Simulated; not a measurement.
# GeNO (quartet): SPW92, PBE, r2SCAN, PBE0, B3LYP over vertical spin and charge gaps and displaced geometries, cc-pVDZ, part 2 of 3

Gaussian basis; cc-pVDZ, all electrons in the functionals. The steps go on from the part before.

## (16) r2SCAN, displaced geometry v1

Contents of in.yaml:

```yaml
crystal:
  periodic: [false, false, false]
  atoms:
    - {symbol: Ge, position_ang: [-0.007233, -0.035466, 0.707257]}
    - {symbol: N, position_ang: [-0.008066, 0.456393, -1.201566]}
    - {symbol: O, position_ang: [0.039898, -0.238528, -2.159157]}
basis:
  gaussian: {orbitals: cc-pVDZ}
magnetization: {spin_polarized: true, initial_magnetization: 3}
hamiltonian: {xc: {name: r2SCAN}}
output: {forces: true}
```

The run is started by

```sh
$ dft run in.yaml --threads 1 --pin off --events-out ev --progress --plain --max-ram 2393MiB
```

What it wrote:

```text
Functional definition: r2SCAN
  name "r2SCAN"
  cite "Furness, Kaplan, Ning, Perdew & Sun, J. Phys. Chem. Lett. 11, 8208 (2020) doi:10.1021/acs.jpclett.0c02405"
  cite "Furness, Kaplan, Ning, Perdew & Sun, J. Phys. Chem. Lett. 11, 9248 (2020) doi:10.1021/acs.jpclett.0c03077"
  parent r2scan
  parameter k0 = 0.174
  parameter k1 = 0.065
  parameter a1 = 4.9479
  exchange = r2scan_x(k0 = k0, k1 = k1, a1 = a1)
  correlation = r2scan_c
708 factors; their error is unknown
mean field evaluation 1: about -60046.9470 eV, gradient 2.1e1 eV
mean field evaluation 2: about -60031.5623 eV, gradient 5.3e1 eV
mean field evaluation 4: about -60048.8805 eV, gradient 9.8e0 eV
mean field evaluation 8: about -60049.2061 eV, gradient 9.2e-2 eV
mean field evaluation 16: about -60049.2062 eV, gradient 8.2e-5 eV
mean field evaluation 32: about -60049.0180 eV, gradient 4.3e0 eV
mean field -60049.20615841 eV, -2206.7676235079 hartree, gradient 4.8e-5 eV, S^2 3.758173; 5 other end points of the search recorded, 0 dependent functions left out
the calculation of the forces begins
reference -60049.20616639 eV, -2206.7676238009 hartree; 25, 22 occupied and 30, 33 virtual orbitals, 708 factors
Total energy: -60049.20616639 eV, -2206.7676238009 hartree
Atom 0 at    -0.007233    -0.035466     0.707257 Å, force     0.007425    -0.222709     0.313777 eV/Å
Atom 1 at    -0.008066     0.456393    -1.201566 Å, force    -0.047087     0.869622     0.188006 eV/Å
Atom 2 at     0.039898    -0.238528    -2.159157 Å, force     0.039662    -0.646913    -0.501783 eV/Å
Dipole moment:    -0.002081     0.004790     0.143339 e Å
```

Wall time 14 s (1 thread of Intel Xeon at 2.50GHz, shared host).

From the report: ⟨S²⟩ of the determinant 3.758 (pure quartet: 3.75).

From charge 0, quartet: +9.8 meV.

## (17) r2SCAN, displaced geometry v2

Contents of in.yaml:

```yaml
crystal:
  periodic: [false, false, false]
  atoms:
    - {symbol: Ge, position_ang: [0.036254, -0.028334, 0.695241]}
    - {symbol: N, position_ang: [-0.128620, 0.488041, -1.190835]}
    - {symbol: O, position_ang: [-0.052000, -0.298614, -2.113994]}
basis:
  gaussian: {orbitals: cc-pVDZ}
magnetization: {spin_polarized: true, initial_magnetization: 3}
hamiltonian: {xc: {name: r2SCAN}}
```

Same command.

What it wrote, cut to the lines that bear on the results:

```text
Functional definition: r2SCAN
  name "r2SCAN"
  cite "Furness, Kaplan, Ning, Perdew & Sun, J. Phys. Chem. Lett. 11, 8208 (2020) doi:10.1021/acs.jpclett.0c02405"
  cite "Furness, Kaplan, Ning, Perdew & Sun, J. Phys. Chem. Lett. 11, 9248 (2020) doi:10.1021/acs.jpclett.0c03077"
  parent r2scan
[...]
708 factors; their error is unknown
[...]
mean field -60049.20815959 eV, -2206.7676970496 hartree, gradient 3.4e-5 eV, S^2 3.758320; 5 other end points of the search recorded, 0 dependent functions left out
reference -60049.20816762 eV, -2206.7676973448 hartree; 25, 22 occupied and 30, 33 virtual orbitals, 708 factors
Total energy: -60049.20816762 eV, -2206.7676973448 hartree
```

Run time: 17 s. Hardware: 1 thread of Intel Xeon at 2.50GHz, shared host.

From the report: ⟨S²⟩ of the determinant 3.758 (pure quartet: 3.75).

From charge 0, quartet: +7.8 meV.

## (18) PBE0, charge 0, quartet

Contents of in.yaml:

```yaml
crystal:
  periodic: [false, false, false]
  atoms:
    - {symbol: Ge, position_ang: [0.000000, -0.030940, 0.697355]}
    - {symbol: N, position_ang: [0.000000, 0.477061, -1.200315]}
    - {symbol: O, position_ang: [0.000000, -0.277170, -2.115293]}
basis:
  gaussian: {orbitals: cc-pVDZ}
magnetization: {spin_polarized: true, initial_magnetization: 3}
hamiltonian: {xc: {name: PBE0}}
output: {forces: true, orbitals: {seedname: orbitals}}
```

Same command.

What it wrote:

```text
Functional definition: PBE0
  name "PBE0"
  cite "Adamo & Barone, J. Chem. Phys. 110, 6158 (1999) doi:10.1063/1.478522"
  cite "Perdew, Burke & Ernzerhof, Phys. Rev. Lett. 77, 3865 (1996) doi:10.1103/PhysRevLett.77.3865"
  parent pbe
  parameter a = 0.25
  parameter kappa = 0.804
  parameter beta = 0.06672455060314922
  exchange = (1 - a)*pbe_x(kappa = kappa, mu = beta*pi^2/3) + a*exact_x
  correlation = pbe_c(beta = beta)
596 factors; integrals over basis functions are off by at most 9.4e-4 eV
mean field evaluation 1: about -60038.3809 eV, gradient 1.8e1 eV
mean field evaluation 2: about -60032.4176 eV, gradient 3.7e1 eV
mean field evaluation 4: about -60040.0942 eV, gradient 4.1e0 eV
mean field evaluation 8: about -60040.2460 eV, gradient 2.0e-1 eV
mean field evaluation 16: about -60040.2463 eV, gradient 6.6e-5 eV
mean field -60040.24625404 eV, -2206.4383530955 hartree, gradient 1.2e-5 eV, S^2 3.756575; 1 other end points of the search recorded, 0 dependent functions left out
the calculation of the forces begins
reference -60040.24627279 eV, -2206.4383537844 hartree; 25, 22 occupied and 30, 33 virtual orbitals, 596 factors
Total energy: -60040.24627279 eV, -2206.4383537844 hartree
Atom 0 at     0.000000    -0.030940     0.697355 Å, force    -0.000000    -0.083639     0.250702 eV/Å
Atom 1 at     0.000000     0.477061    -1.200315 Å, force    -0.000000     0.257711    -0.081113 eV/Å
Atom 2 at     0.000000    -0.277170    -2.115293 Å, force     0.000000    -0.174072    -0.169589 eV/Å
Dipole moment:     0.000000    -0.005697     0.210638 e Å
```

Wall time 7 s (1 thread of Intel Xeon at 2.50GHz, shared host).

From the report: ⟨S²⟩ of the determinant 3.757 (pure quartet: 3.75).

Orbitals, density, ELF and potential are computed afterwards from the orbital file.

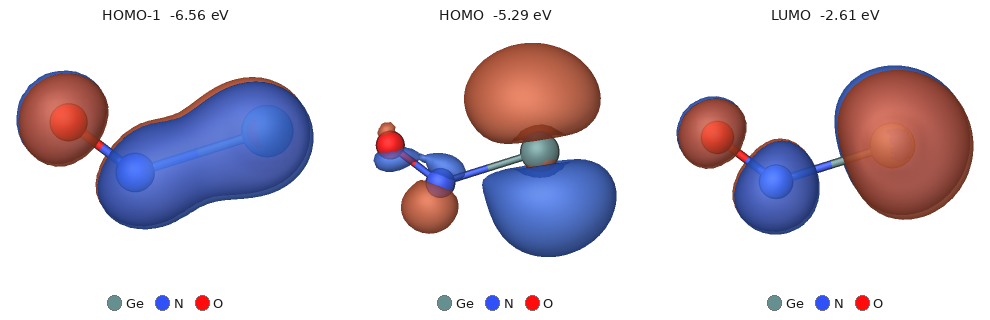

PBE0/cc-pVDZ orbitals (alpha spin) near the gap, drawn at the value that encloses 70 % of each; the two colours are the two signs.

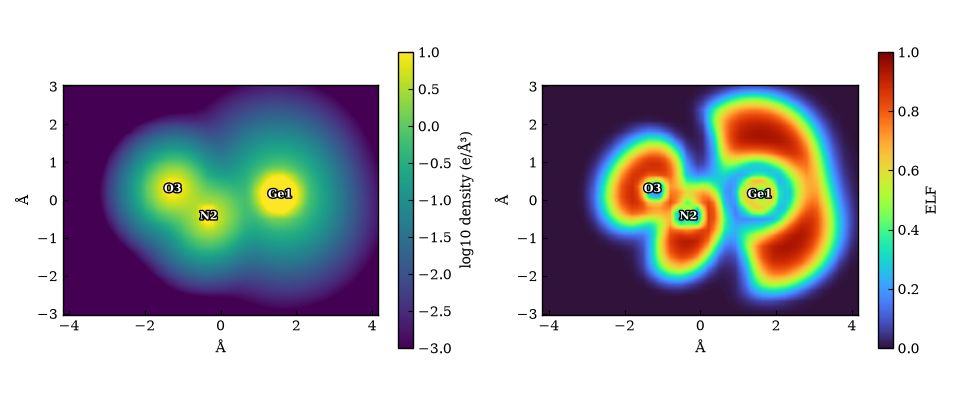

Density (left) and ELF (right) in a plane through or near 3 of the atoms.

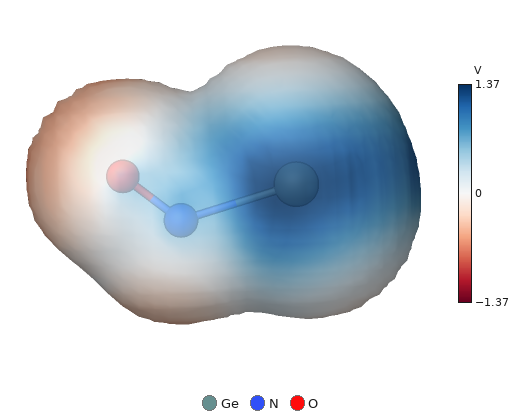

The potential that a unit positive charge feels on the 0.002 e/bohr³ surface, from -0.52 V near O3 to 1.37 V near Ge1.

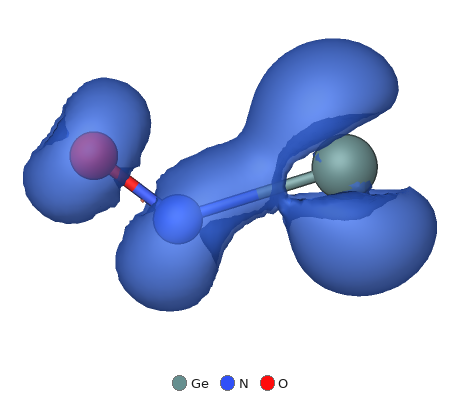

Spin density at ±0.08 e/Å³ (alpha excess blue, beta excess red).

## (19) PBE0, charge 0, doublet

Changes to in.yaml since step 18:

```diff
@@ -8,3 +8,3 @@
   gaussian: {orbitals: cc-pVDZ}
-magnetization: {spin_polarized: true, initial_magnetization: 3}
+magnetization: {spin_polarized: true, initial_magnetization: 1}
 hamiltonian: {xc: {name: PBE0}}
```

Same command.

What it wrote, cut to the lines that bear on the results:

```text
Functional definition: PBE0
  name "PBE0"
  cite "Adamo & Barone, J. Chem. Phys. 110, 6158 (1999) doi:10.1063/1.478522"
  cite "Perdew, Burke & Ernzerhof, Phys. Rev. Lett. 77, 3865 (1996) doi:10.1103/PhysRevLett.77.3865"
  parent pbe
[...]
596 factors; integrals over basis functions are off by at most 9.4e-4 eV
[...]
reference -60040.23351347 eV, -2206.4378848879 hartree; 24, 23 occupied and 31, 32 virtual orbitals, 596 factors
Total energy: -60040.23351347 eV, -2206.4378848879 hartree
Atom 0 at     0.000000    -0.030940     0.697355 Å, force    -0.000000     0.670323    -0.836204 eV/Å
Atom 1 at     0.000000     0.477061    -1.200315 Å, force    -0.000000    -0.499067     2.167302 eV/Å
Atom 2 at     0.000000    -0.277170    -2.115293 Å, force     0.000000    -0.171256    -1.331098 eV/Å
Dipole moment:    -0.015688    -0.063768     0.362837 e Å
```

It took 34 s on 1 thread of Intel Xeon at 2.50GHz, shared host.

From the report: ⟨S²⟩ of the determinant 1.331 (pure doublet: 0.75). The determinant is far from a pure spin state, so its energy mixes those of several spin states (harmless only where they are near-degenerate, as at dissociation).

From charge 0, quartet: +12.8 meV.

## (20) PBE0, charge 0, sextet

Changes to in.yaml since step 19:

```diff
@@ -8,3 +8,3 @@
   gaussian: {orbitals: cc-pVDZ}
-magnetization: {spin_polarized: true, initial_magnetization: 1}
+magnetization: {spin_polarized: true, initial_magnetization: 5}
 hamiltonian: {xc: {name: PBE0}}
```

The command is unchanged.

What it wrote:

```text
Functional definition: PBE0
  name "PBE0"
  cite "Adamo & Barone, J. Chem. Phys. 110, 6158 (1999) doi:10.1063/1.478522"
  cite "Perdew, Burke & Ernzerhof, Phys. Rev. Lett. 77, 3865 (1996) doi:10.1103/PhysRevLett.77.3865"
  parent pbe
  parameter a = 0.25
  parameter kappa = 0.804
  parameter beta = 0.06672455060314922
  exchange = (1 - a)*pbe_x(kappa = kappa, mu = beta*pi^2/3) + a*exact_x
  correlation = pbe_c(beta = beta)
597 factors; integrals over basis functions are off by at most 9.4e-4 eV
mean field evaluation 1: about -60034.0782 eV, gradient 1.6e1 eV
mean field evaluation 2: about -60032.7655 eV, gradient 2.2e1 eV
mean field evaluation 4: about -60035.4207 eV, gradient 1.0e0 eV
mean field evaluation 8: about -60035.5259 eV, gradient 9.7e-2 eV
mean field evaluation 16: about -60035.5260 eV, gradient 8.1e-5 eV
mean field -60035.52600221 eV, -2206.2648870402 hartree, gradient 8.1e-5 eV, S^2 8.757396; 0 other end points of the search recorded, 0 dependent functions left out
the calculation of the forces begins
reference -60035.52602218 eV, -2206.2648877741 hartree; 26, 21 occupied and 29, 34 virtual orbitals, 597 factors
Total energy: -60035.52602218 eV, -2206.2648877741 hartree
Atom 0 at     0.000000    -0.030940     0.697355 Å, force    -0.000000     0.040011    -0.716879 eV/Å
Atom 1 at     0.000000     0.477061    -1.200315 Å, force     0.000000     2.359955     3.246155 eV/Å
Atom 2 at     0.000000    -0.277170    -2.115293 Å, force    -0.000000    -2.399966    -2.529276 eV/Å
Dipole moment:     0.000000    -0.042445     0.442901 e Å
```

Wall time 7 s (1 thread of Intel Xeon at 2.50GHz, shared host).

From the report: ⟨S²⟩ of the determinant 8.757 (pure sextet: 8.75).

From charge 0, quartet: +4720.3 meV.

## (21) PBE0, charge 1, triplet

Changes to in.yaml since step 20:

```diff
@@ -8,4 +8,5 @@
   gaussian: {orbitals: cc-pVDZ}
-magnetization: {spin_polarized: true, initial_magnetization: 5}
+total_charge: 1
+magnetization: {spin_polarized: true, initial_magnetization: 2}
 hamiltonian: {xc: {name: PBE0}}
-output: {forces: true, orbitals: {seedname: orbitals}}
+output: {orbitals: {seedname: orbitals}}
```

Same command.

What it wrote, cut to the lines that bear on the results:

```text
Functional definition: PBE0
  name "PBE0"
  cite "Adamo & Barone, J. Chem. Phys. 110, 6158 (1999) doi:10.1063/1.478522"
  cite "Perdew, Burke & Ernzerhof, Phys. Rev. Lett. 77, 3865 (1996) doi:10.1103/PhysRevLett.77.3865"
  parent pbe
[...]
596 factors; integrals over basis functions are off by at most 9.4e-4 eV
[...]
mean field -60032.57422035 eV, -2206.1564110576 hartree, gradient 2.3e-5 eV, S^2 2.010693; 3 other end points of the search recorded, 0 dependent functions left out
reference -60032.57424012 eV, -2206.1564117842 hartree; 24, 22 occupied and 31, 33 virtual orbitals, 596 factors
Total energy: -60032.57424012 eV, -2206.1564117842 hartree
```

Wall time 6.5 s (1 thread of Intel Xeon at 2.50GHz, shared host).

From the report: ⟨S²⟩ of the determinant 2.011 (pure triplet: 2.00).

From charge 0, quartet: +7672.0 meV.

The fields below are evaluated on a grid from the run's orbitals.

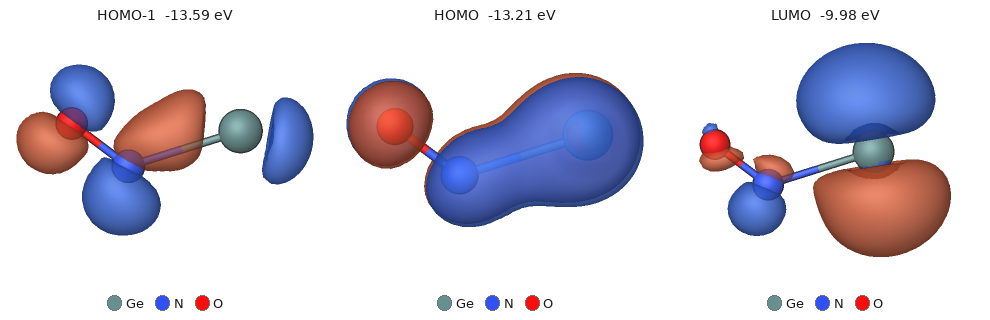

PBE0/cc-pVDZ orbitals (alpha spin) near the gap, drawn at the value that encloses 70 % of each; the two colours are the two signs.

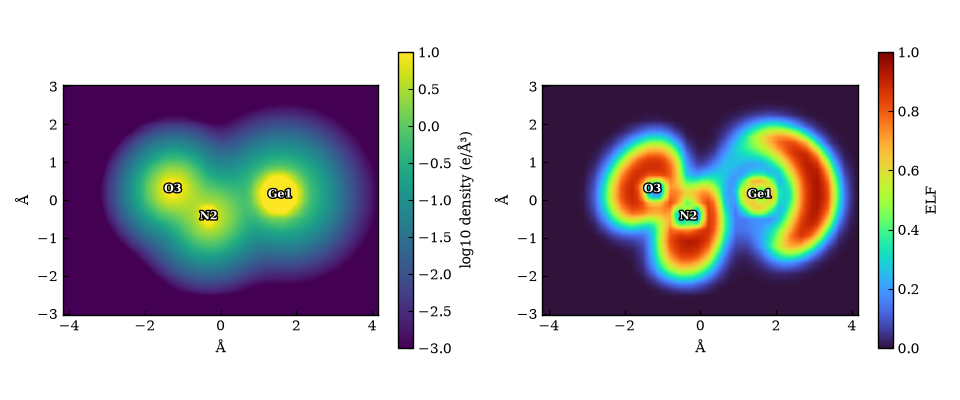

Density (left) and ELF (right) in a plane through or near 3 of the atoms.

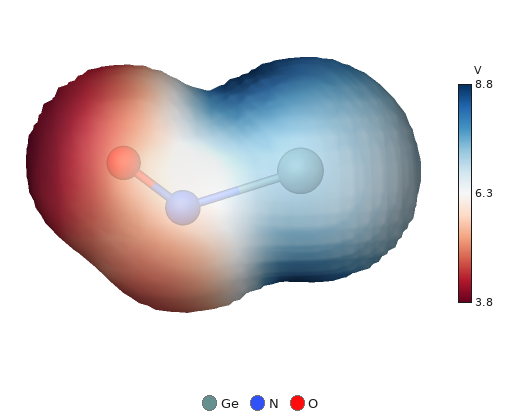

Electrostatic potential on the surface of density 0.002 e/bohr³; red is low, blue high. It runs from 3.80 V near O3 to 8.80 V near Ge1.

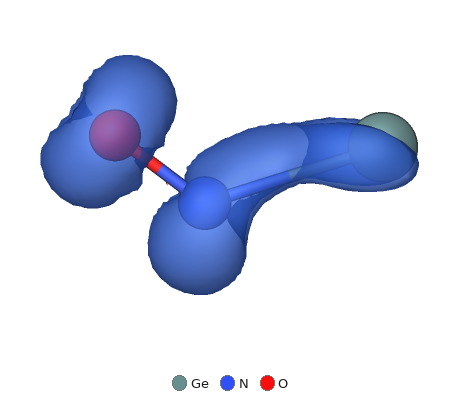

Spin density at ±0.09 e/Å³ (alpha excess blue, beta excess red).

## (22) PBE0, charge 1, quintet

Changes to in.yaml since step 21:

```diff
@@ -9,3 +9,3 @@
 total_charge: 1
-magnetization: {spin_polarized: true, initial_magnetization: 2}
+magnetization: {spin_polarized: true, initial_magnetization: 4}
 hamiltonian: {xc: {name: PBE0}}
```

The command is unchanged.

What it wrote, cut to the lines that bear on the results:

```text
Functional definition: PBE0
  name "PBE0"
  cite "Adamo & Barone, J. Chem. Phys. 110, 6158 (1999) doi:10.1063/1.478522"
  cite "Perdew, Burke & Ernzerhof, Phys. Rev. Lett. 77, 3865 (1996) doi:10.1103/PhysRevLett.77.3865"
  parent pbe
[...]
596 factors; integrals over basis functions are off by at most 9.4e-4 eV
[...]
mean field -60027.91537038 eV, -2205.9852014791 hartree, gradient 2.8e-5 eV, S^2 6.007199; 1 other end points of the search recorded, 0 dependent functions left out
reference -60027.91539072 eV, -2205.9852022265 hartree; 25, 21 occupied and 30, 34 virtual orbitals, 596 factors
Total energy: -60027.91539072 eV, -2205.9852022265 hartree
```

Run time: 6 s. Hardware: 1 thread of Intel Xeon at 2.50GHz, shared host.

From the report: ⟨S²⟩ of the determinant 6.007 (pure quintet: 6.00).

From charge 0, quartet: +12330.9 meV.

## (23) PBE0, displaced geometry v1

Contents of in.yaml:

```yaml
crystal:
  periodic: [false, false, false]
  atoms:
    - {symbol: Ge, position_ang: [-0.007233, -0.035466, 0.707257]}
    - {symbol: N, position_ang: [-0.008066, 0.456393, -1.201566]}
    - {symbol: O, position_ang: [0.039898, -0.238528, -2.159157]}
basis:
  gaussian: {orbitals: cc-pVDZ}
magnetization: {spin_polarized: true, initial_magnetization: 3}
hamiltonian: {xc: {name: PBE0}}
output: {forces: true, orbitals: {seedname: orbitals}}
```

Same command.

What it wrote:

```text
Functional definition: PBE0
  name "PBE0"
  cite "Adamo & Barone, J. Chem. Phys. 110, 6158 (1999) doi:10.1063/1.478522"
  cite "Perdew, Burke & Ernzerhof, Phys. Rev. Lett. 77, 3865 (1996) doi:10.1103/PhysRevLett.77.3865"
  parent pbe
  parameter a = 0.25
  parameter kappa = 0.804
  parameter beta = 0.06672455060314922
  exchange = (1 - a)*pbe_x(kappa = kappa, mu = beta*pi^2/3) + a*exact_x
  correlation = pbe_c(beta = beta)
595 factors; integrals over basis functions are off by at most 1.3e-3 eV
mean field evaluation 1: about -60038.3612 eV, gradient 1.8e1 eV
mean field evaluation 2: about -60032.3684 eV, gradient 3.7e1 eV
mean field evaluation 4: about -60040.0813 eV, gradient 4.2e0 eV
mean field evaluation 8: about -60040.2370 eV, gradient 2.0e-1 eV
mean field evaluation 16: about -60040.2373 eV, gradient 6.1e-5 eV
mean field -60040.23732721 eV, -2206.4380250405 hartree, gradient 1.3e-5 eV, S^2 3.756597; 1 other end points of the search recorded, 0 dependent functions left out
the calculation of the forces begins
reference -60040.23734605 eV, -2206.4380257328 hartree; 25, 22 occupied and 30, 33 virtual orbitals, 595 factors
Total energy: -60040.23734605 eV, -2206.4380257328 hartree
Atom 0 at    -0.007233    -0.035466     0.707257 Å, force     0.006729    -0.164644     0.135163 eV/Å
Atom 1 at    -0.008066     0.456393    -1.201566 Å, force    -0.021461     0.444234    -0.106474 eV/Å
Atom 2 at     0.039898    -0.238528    -2.159157 Å, force     0.014732    -0.279590    -0.028689 eV/Å
Dipole moment:    -0.002544    -0.003633     0.213282 e Å
```

It took 7.5 s on 1 thread of Intel Xeon at 2.50GHz, shared host.

From the report: ⟨S²⟩ of the determinant 3.757 (pure quartet: 3.75).

From charge 0, quartet: +8.9 meV.

## (24) PBE0, displaced geometry v2

Contents of in.yaml:

```yaml
crystal:
  periodic: [false, false, false]
  atoms:
    - {symbol: Ge, position_ang: [0.036254, -0.028334, 0.695241]}
    - {symbol: N, position_ang: [-0.128620, 0.488041, -1.190835]}
    - {symbol: O, position_ang: [-0.052000, -0.298614, -2.113994]}
basis:
  gaussian: {orbitals: cc-pVDZ}
magnetization: {spin_polarized: true, initial_magnetization: 3}
hamiltonian: {xc: {name: PBE0}}
output: {orbitals: {seedname: orbitals}}
```

Launched as before.

What it wrote, cut to the lines that bear on the results:

```text
Functional definition: PBE0
  name "PBE0"
  cite "Adamo & Barone, J. Chem. Phys. 110, 6158 (1999) doi:10.1063/1.478522"
  cite "Perdew, Burke & Ernzerhof, Phys. Rev. Lett. 77, 3865 (1996) doi:10.1103/PhysRevLett.77.3865"
  parent pbe
[...]
596 factors; integrals over basis functions are off by at most 1.0e-3 eV
[...]
mean field -60040.22131060 eV, -2206.4374364409 hartree, gradient 1.8e-5 eV, S^2 3.756851; 1 other end points of the search recorded, 0 dependent functions left out
reference -60040.22132931 eV, -2206.4374371285 hartree; 25, 22 occupied and 30, 33 virtual orbitals, 596 factors
Total energy: -60040.22132931 eV, -2206.4374371285 hartree
```

Wall time 6 s (1 thread of Intel Xeon at 2.50GHz, shared host).

From the report: ⟨S²⟩ of the determinant 3.757 (pure quartet: 3.75).

From charge 0, quartet: +24.9 meV.

## (25) B3LYP, charge 0, quartet

Contents of in.yaml:

```yaml
crystal:
  periodic: [false, false, false]
  atoms:
    - {symbol: Ge, position_ang: [0.000000, -0.030940, 0.697355]}
    - {symbol: N, position_ang: [0.000000, 0.477061, -1.200315]}
    - {symbol: O, position_ang: [0.000000, -0.277170, -2.115293]}
basis:
  gaussian: {orbitals: cc-pVDZ}
magnetization: {spin_polarized: true, initial_magnetization: 3}
hamiltonian: {xc: {name: B3LYP}}
```

The command is unchanged.

What it wrote, cut to the lines that bear on the results:

```text
Functional definition: B3LYP
  name "B3LYP"
  cite "Stephens, Devlin, Chabalowski & Frisch, J. Phys. Chem. 98, 11623 (1994) doi:10.1021/j100096a001"
  cite "Becke, Phys. Rev. A 38, 3098 (1988) doi:10.1103/PhysRevA.38.3098"
  cite "Lee, Yang & Parr, Phys. Rev. B 37, 785 (1988) doi:10.1103/PhysRevB.37.785"
  cite "Vosko, Wilk & Nusair, Can. J. Phys. 58, 1200 (1980) doi:10.1139/p80-159"
[...]
596 factors; integrals over basis functions are off by at most 9.4e-4 eV
[...]
mean field -60052.37601162 eV, -2206.8841134647 hartree, gradient 9.3e-6 eV, S^2 3.755165; 1 other end points of the search recorded, 0 dependent functions left out
reference -60052.37617437 eV, -2206.8841194457 hartree; 25, 22 occupied and 30, 33 virtual orbitals, 596 factors
Total energy: -60052.37617437 eV, -2206.8841194457 hartree
```

Wall time 8.5 s (1 thread of Intel Xeon at 2.50GHz, shared host).

From the report: ⟨S²⟩ of the determinant 3.755 (pure quartet: 3.75).

## (26) B3LYP, charge 0, doublet

Changes to in.yaml since step 25:

```diff
@@ -8,3 +8,3 @@
   gaussian: {orbitals: cc-pVDZ}
-magnetization: {spin_polarized: true, initial_magnetization: 3}
+magnetization: {spin_polarized: true, initial_magnetization: 1}
 hamiltonian: {xc: {name: B3LYP}}
```

Launched as before.

What it wrote, cut to the lines that bear on the results:

```text
Functional definition: B3LYP
  name "B3LYP"
  cite "Stephens, Devlin, Chabalowski & Frisch, J. Phys. Chem. 98, 11623 (1994) doi:10.1021/j100096a001"
  cite "Becke, Phys. Rev. A 38, 3098 (1988) doi:10.1103/PhysRevA.38.3098"
  cite "Lee, Yang & Parr, Phys. Rev. B 37, 785 (1988) doi:10.1103/PhysRevB.37.785"
  cite "Vosko, Wilk & Nusair, Can. J. Phys. 58, 1200 (1980) doi:10.1139/p80-159"
[...]
596 factors; integrals over basis functions are off by at most 9.4e-4 eV
[...]
mean field -60052.45633097 eV, -2206.8870651463 hartree, gradient 3.8e-6 eV, S^2 1.194636; 18 other end points of the search recorded, 0 dependent functions left out
reference -60052.45649720 eV, -2206.8870712552 hartree; 24, 23 occupied and 31, 32 virtual orbitals, 596 factors
Total energy: -60052.45649720 eV, -2206.8870712552 hartree
```

Wall time 41 s (1 thread of Intel Xeon at 2.50GHz, shared host).

From the report: ⟨S²⟩ of the determinant 1.195 (pure doublet: 0.75).

From charge 0, quartet: -80.3 meV.

## (27) B3LYP, charge 0, sextet

Changes to in.yaml since step 26:

```diff
@@ -8,3 +8,3 @@
   gaussian: {orbitals: cc-pVDZ}
-magnetization: {spin_polarized: true, initial_magnetization: 1}
+magnetization: {spin_polarized: true, initial_magnetization: 5}
 hamiltonian: {xc: {name: B3LYP}}
```

Launched as before.

What it wrote, cut to the lines that bear on the results:

```text
Functional definition: B3LYP
  name "B3LYP"
  cite "Stephens, Devlin, Chabalowski & Frisch, J. Phys. Chem. 98, 11623 (1994) doi:10.1021/j100096a001"
  cite "Becke, Phys. Rev. A 38, 3098 (1988) doi:10.1103/PhysRevA.38.3098"
  cite "Lee, Yang & Parr, Phys. Rev. B 37, 785 (1988) doi:10.1103/PhysRevB.37.785"
  cite "Vosko, Wilk & Nusair, Can. J. Phys. 58, 1200 (1980) doi:10.1139/p80-159"
[...]
597 factors; integrals over basis functions are off by at most 9.4e-4 eV
[...]
mean field -60047.25783368 eV, -2206.6960238947 hartree, gradient 8.1e-5 eV, S^2 8.757104; 0 other end points of the search recorded, 0 dependent functions left out
reference -60047.25800026 eV, -2206.6960300161 hartree; 26, 21 occupied and 29, 34 virtual orbitals, 597 factors
Total energy: -60047.25800026 eV, -2206.6960300161 hartree
```

It took 4.8 s on 1 thread of Intel Xeon at 2.50GHz, shared host.

From the report: ⟨S²⟩ of the determinant 8.757 (pure sextet: 8.75).

From charge 0, quartet: +5118.2 meV.

(Continued in part 3 of 3.)
